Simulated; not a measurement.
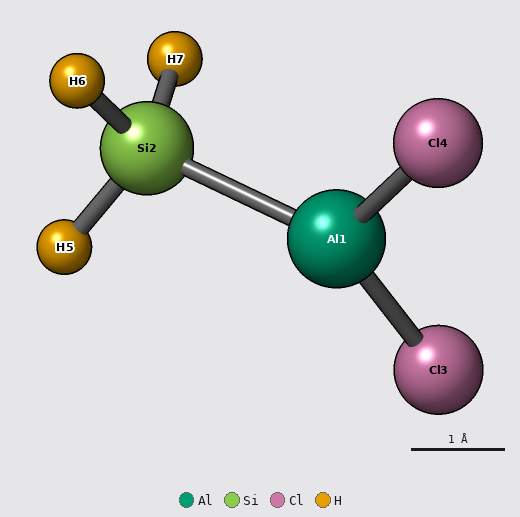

Fig. 1: The structure as given in the input (ball-and-stick view, seen at a tilt; atoms are numbered from 1 in the order of the input). Sticks mark near contacts. Bond lengths as drawn: Al–Cl 2.10 to 2.13 Å, Al–Si 2.43 Å and H–Si 1.49 Å.

# Run report: AlSiH3Cl2, geometry relaxation

- system: AlSiH3Cl2
- method: RKS PBE0-D4/def2-TZVP

Figures and captions count atoms from 1; the log counts them from 0 in places.

**Input**
```yaml
crystal:
  periodic: [false, false, false]
  atoms:
    - {symbol: Al, position_ang: [-0.926545, 0.038773, -0.327516]}
    - {symbol: Si, position_ang: [1.286179, -0.962499, -0.384970]}
    - {symbol: Cl, position_ang: [-1.783658, 0.859294, -2.063720]}
    - {symbol: Cl, position_ang: [-2.300920, -0.521601, 1.195891]}
    - {symbol: H, position_ang: [2.246340, -0.064336, -1.086310]}
    - {symbol: H, position_ang: [1.798759, -1.197582, 0.993700]}
    - {symbol: H, position_ang: [1.266514, -2.267322, -1.102327]}
basis:
  gaussian: {orbitals: def2-TZVP}
hamiltonian: {xc: pbe0, dispersion: d4}
relax: {f_tol: 0.005, max_steps: 200}
```

Command:
```bash
dft run in.yaml --threads 8 --pin off --events-out ev --progress --plain --max-ram 19148MiB
```

**Output**
```
Functional definition: PBE0
  name "PBE0"
  cite "Adamo & Barone, J. Chem. Phys. 110, 6158 (1999) doi:10.1063/1.478522"
  cite "Perdew, Burke & Ernzerhof, Phys. Rev. Lett. 77, 3865 (1996) doi:10.1103/PhysRevLett.77.3865"
  parent pbe
  parameter a = 0.25
  parameter kappa = 0.804
  parameter beta = 0.06672455060314922
  exchange = (1 - a)*pbe_x(kappa = kappa, mu = beta*pi^2/3) + a*exact_x
  correlation = pbe_c(beta = beta)
1215 factors; their error is unknown
mean field evaluation 1: about -39557.7325 eV, gradient 2.0e1 eV
mean field evaluation 2: about -39557.9539 eV, gradient 2.0e1 eV
mean field evaluation 4: about -39558.8536 eV, gradient 9.5e-1 eV
mean field evaluation 8: about -39558.9766 eV, gradient 1.3e-1 eV
mean field -39558.97661667 eV, -1453.7655766252 hartree, gradient 4.0e-5 eV, S^2 0.000000; 0 other end points of the search recorded, 0 dependent functions left out
the calculation of the forces begins
reference -39558.97665108 eV, -1453.7655778897 hartree; 32, 32 occupied and 134, 134 virtual orbitals, 1215 factors
relax step   1: F+E_penalty+E_count = -39559.13509352 eV  Δ(F+E_penalty+E_count) = +0.000e0 eV  max|allowed force component| = 6.343e-1 eV/Å  Δτ_max = 0.0000 Å  (24 SCF iters, accepted)
these checks for a lower state are left out or cut short: starts, cluster_reference, orbital_swaps, neighbouring_geometries, increment
1215 factors; their error is unknown
mean field evaluation 16: about -39558.8478 eV, gradient 5.8e0 eV
mean field -39559.03958200 eV, -1453.7678905583 hartree, gradient 1.4e-5 eV, S^2 0.000000; 0 other end points of the search recorded, 0 dependent functions left out
the calculation of the forces begins
reference -39559.03961669 eV, -1453.7678918332 hartree; 32, 32 occupied and 134, 134 virtual orbitals, 1215 factors
relax step   2: F+E_penalty+E_count = -39559.19778023 eV  Δ(F+E_penalty+E_count) = -6.269e-2 eV  max|allowed force component| = 1.607e-1 eV/Å  Δτ_max = 0.1366 Å  (27 SCF iters, accepted)
these checks for a lower state are left out or cut short: starts, cluster_reference, orbital_swaps, neighbouring_geometries, increment
1215 factors; their error is unknown
mean field -39559.04888776 eV, -1453.7682325387 hartree, gradient 6.0e-5 eV, S^2 0.000000; 0 other end points of the search recorded, 0 dependent functions left out
the calculation of the forces begins
reference -39559.04892237 eV, -1453.7682338106 hartree; 32, 32 occupied and 134, 134 virtual orbitals, 1215 factors
relax step   3: F+E_penalty+E_count = -39559.20761592 eV  Δ(F+E_penalty+E_count) = -9.836e-3 eV  max|allowed force component| = 6.496e-2 eV/Å  Δτ_max = 0.0423 Å  (25 SCF iters, accepted)
these checks for a lower state are left out or cut short: starts, cluster_reference, orbital_swaps, neighbouring_geometries, increment
1215 factors; their error is unknown
mean field evaluation 32: about -39559.0552 eV, gradient 2.9e-4 eV
mean field -39559.05517978 eV, -1453.7684637664 hartree, gradient 1.3e-5 eV, S^2 0.000000; 0 other end points of the search recorded, 0 dependent functions left out
the calculation of the forces begins
reference -39559.05521442 eV, -1453.7684650391 hartree; 32, 32 occupied and 134, 134 virtual orbitals, 1215 factors
relax step   4: F+E_penalty+E_count = -39559.21399129 eV  Δ(F+E_penalty+E_count) = -6.375e-3 eV  max|allowed force component| = 1.145e-1 eV/Å  Δτ_max = 0.1187 Å  (27 SCF iters, accepted)
these checks for a lower state are left out or cut short: starts, cluster_reference, orbital_swaps, neighbouring_geometries, increment
1215 factors; their error is unknown
mean field -39559.05847757 eV, -1453.7685849579 hartree, gradient 6.6e-5 eV, S^2 0.000000; 0 other end points of the search recorded, 0 dependent functions left out
the calculation of the forces begins
reference -39559.05851220 eV, -1453.7685862303 hartree; 32, 32 occupied and 134, 134 virtual orbitals, 1215 factors
relax step   5: F+E_penalty+E_count = -39559.21706363 eV  Δ(F+E_penalty+E_count) = -3.072e-3 eV  max|allowed force component| = 1.793e-2 eV/Å  Δτ_max = 0.0363 Å  (24 SCF iters, accepted)
these checks for a lower state are left out or cut short: starts, cluster_reference, orbital_swaps, neighbouring_geometries, increment
1215 factors; their error is unknown
mean field -39559.05849720 eV, -1453.7685856792 hartree, gradient 1.4e-5 eV, S^2 0.000000; 0 other end points of the search recorded, 0 dependent functions left out
the calculation of the forces begins
reference -39559.05853182 eV, -1453.7685869515 hartree; 32, 32 occupied and 134, 134 virtual orbitals, 1215 factors
relax step   6: F+E_penalty+E_count = -39559.21710477 eV  Δ(F+E_penalty+E_count) = -4.114e-5 eV  max|allowed force component| = 2.402e-3 eV/Å  Δτ_max = 0.0037 Å  (21 SCF iters, accepted)
```

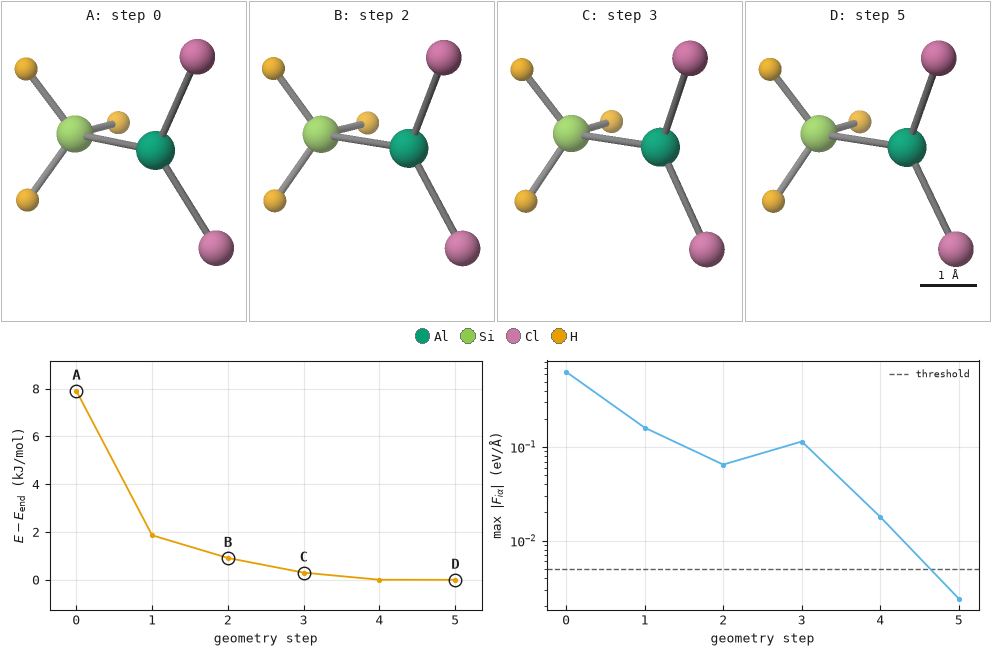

Fig. 2: Frames of the relaxation (ball-and-stick view, seen at a tilt) above the curves, on which the letters mark them (the first geometry is step 0 here and step 1 in the log).

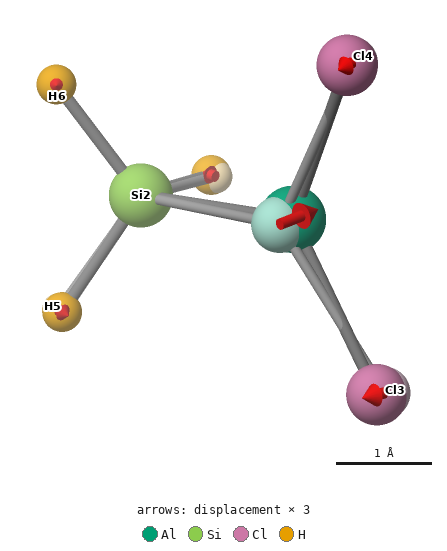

Fig. 3: Start (faint) and end (solid) with the displacements as red arrows, magnified 3 times (ball-and-stick view, seen at a tilt). The two geometries are laid on each other by the best rigid fit. The atom that moves furthest after the best rigid fit is Al1 (0.19 Å). By element the largest moves are Al 0.19 Å, Cl 0.10 Å, H 0.06 Å, Si 0.02 Å. Among the contacts that change: Al1–Cl4 2.127 → 2.091 Å, Al1–Cl3 2.103 → 2.091 Å. Among the angles that change: Al1–Si2–H7 111.1° → 109.1°. Over 5 geometry steps the energy falls by 7.91 kJ/mol. Largest force component: 0.63 eV/Å at the start, 0.0024 eV/Å at the end. (Atoms are counted from 1 in the order of the input.)

```
1215 factors; their error is unknown
mean field -39559.05849720 eV, -1453.7685856792 hartree, gradient 1.4e-5 eV, S^2 0.000000; 1 other end points of the search recorded, 0 dependent functions left out
the calculation of the forces begins
reference -39559.05853182 eV, -1453.7685869515 hartree; 32, 32 occupied and 134, 134 virtual orbitals, 1215 factors
Total energy: -39559.21713939 eV, -1453.7744156722 hartree
Atom 0 at    -0.985407    -0.125597    -0.391508 Å, force    -0.001567    -0.000665     0.000361 eV/Å
Atom 1 at     1.293484    -0.976990    -0.388116 Å, force     0.002176     0.000963     0.002402 eV/Å
Atom 2 at    -1.745929     0.941381    -2.021191 Å, force     0.001951    -0.001067     0.001462 eV/Å
Atom 3 at    -2.282758    -0.453792     1.214983 Å, force    -0.000411     0.000616    -0.000138 eV/Å
Atom 4 at     2.200753    -0.038742    -1.100624 Å, force     0.000062     0.000002    -0.001961 eV/Å
Atom 5 at     1.782637    -1.172356     1.002157 Å, force    -0.002038     0.000680     0.000050 eV/Å
Atom 6 at     1.323889    -2.289177    -1.090952 Å, force    -0.000172    -0.000527    -0.002176 eV/Å
Dipole moment:     0.292532    -0.098755     0.007596 e Å
```

**Trajectory as extended XYZ (Å, eV, eV/Å), 6 frames, from step=1 to step=6**
```
7
Properties=species:S:1:pos:R:3:forces:R:3 step=1 energy=-39559.13509
Al   -0.9265    0.0388   -0.3275   -0.6343  -0.5974  -0.0340
Si    1.2862   -0.9625   -0.3850    0.3251   0.2029   0.1385
Cl   -1.7837    0.8593   -2.0637    0.1378   0.0952   0.2211
Cl   -2.3009   -0.5216    1.1959    0.3798   0.2938  -0.2831
H     2.2463   -0.0643   -1.0863   -0.0295  -0.0296  -0.0045
H     1.7988   -1.1976    0.9937   -0.0419  -0.0026  -0.0273
H     1.2665   -2.2673   -1.1023   -0.1370   0.0378  -0.0108
7
Properties=species:S:1:pos:R:3:forces:R:3 step=2 energy=-39559.19778
Al   -0.9663   -0.0822   -0.3769   -0.1157  -0.0098   0.0706
Si    1.3216   -0.9292   -0.3658   -0.1243  -0.0271  -0.0387
Cl   -1.7748    0.8831   -2.0561    0.0642  -0.0342   0.1168
Cl   -2.2921   -0.5028    1.2038    0.1522   0.0712  -0.1607
H     2.2911   -0.0639   -1.0921   -0.0746  -0.0137   0.0139
H     1.8231   -1.1962    1.0094   -0.0322   0.0036  -0.0392
H     1.1842   -2.2241   -1.0976    0.1304   0.0101   0.0373
7
Properties=species:S:1:pos:R:3:forces:R:3 step=3 energy=-39559.20762
Al   -0.9660   -0.0810   -0.3749   -0.0510  -0.0520   0.0016
Si    1.3093   -0.9382   -0.3708   -0.0400  -0.0610  -0.0390
Cl   -1.7676    0.8894   -2.0460    0.0235   0.0250   0.0284
Cl   -2.2826   -0.4918    1.2009    0.0392   0.0420  -0.0199
H     2.2641   -0.0580   -1.0950   -0.0295   0.0108   0.0123
H     1.8062   -1.1958    1.0063   -0.0072   0.0174  -0.0062
H     1.2233   -2.2400   -1.0958    0.0650   0.0178   0.0227
7
Properties=species:S:1:pos:R:3:forces:R:3 step=4 energy=-39559.21399
Al   -0.9937   -0.1561   -0.4081    0.0194   0.1109   0.0411
Si    1.2894   -0.9835   -0.3902    0.0176   0.0775   0.0600
Cl   -1.7361    0.9591   -2.0135   -0.0122  -0.0295  -0.0152
Cl   -2.2723   -0.4467    1.2186   -0.0344  -0.0301   0.0044
H     2.1886   -0.0354   -1.0989   -0.0010   0.0003  -0.0247
H     1.7809   -1.1612    1.0026   -0.0244  -0.0145  -0.0113
H     1.3298   -2.2914   -1.0857    0.0349  -0.1145  -0.0545
7
Properties=species:S:1:pos:R:3:forces:R:3 step=5 energy=-39559.21706
Al   -0.9844   -0.1257   -0.3906   -0.0179   0.0074  -0.0050
Si    1.2947   -0.9761   -0.3887   -0.0044   0.0071   0.0087
Cl   -1.7461    0.9406   -2.0213    0.0061  -0.0076   0.0129
Cl   -2.2830   -0.4548    1.2159    0.0109   0.0027  -0.0118
H     2.2036   -0.0399   -1.1021   -0.0019   0.0008   0.0041
H     1.7792   -1.1716    1.0033    0.0054  -0.0001  -0.0058
H     1.3227   -2.2877   -1.0917    0.0018  -0.0103  -0.0030
7
Properties=species:S:1:pos:R:3:forces:R:3 step=6 energy=-39559.21711
Al   -0.9854   -0.1256   -0.3915   -0.0016  -0.0007   0.0004
Si    1.2935   -0.9770   -0.3881    0.0022   0.0010   0.0024
Cl   -1.7459    0.9414   -2.0212    0.0020  -0.0011   0.0015
Cl   -2.2828   -0.4538    1.2150   -0.0004   0.0006  -0.0001
H     2.2008   -0.0387   -1.1006    0.0001   0.0000  -0.0020
H     1.7826   -1.1724    1.0022   -0.0020   0.0007   0.0001
H     1.3239   -2.2892   -1.0910   -0.0002  -0.0005  -0.0022
```

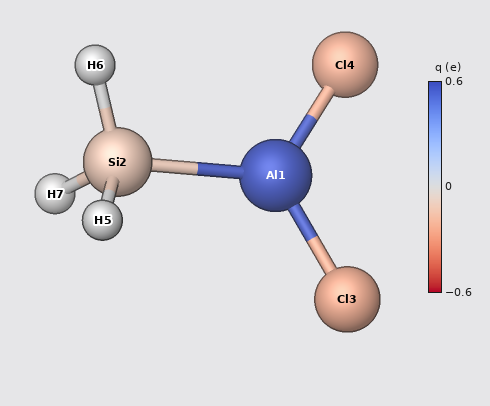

Fig. 4: Mulliken charges, as the colour of each atom (ball-and-stick view, seen at a tilt; atoms are numbered from 1 in the order of the input; Mulliken charges depend strongly on the basis). By element: Al +0.57, Si −0.11, Cl −0.23 and H 0.00 e.

**Key numbers**

| quantity | value |
| --- | --- |
| outcome | converged |
| total energy | −39559.2171 eV |
| mean-field energy | −39559.0585 eV |
| dispersion energy | −0.1586 eV |
| SCF solution under orbital rotations | stable |
| largest force (length of the vector) at the end | 0.003 eV/Å |
| dipole moment | 1.48 D |
| hardware | 8 threads of Oxide Virtual Turin-like, 27 GiB of memory available, shared host |
| wall time | 9 s (CPU time 45 s) |
| peak memory | 0.6 GiB |
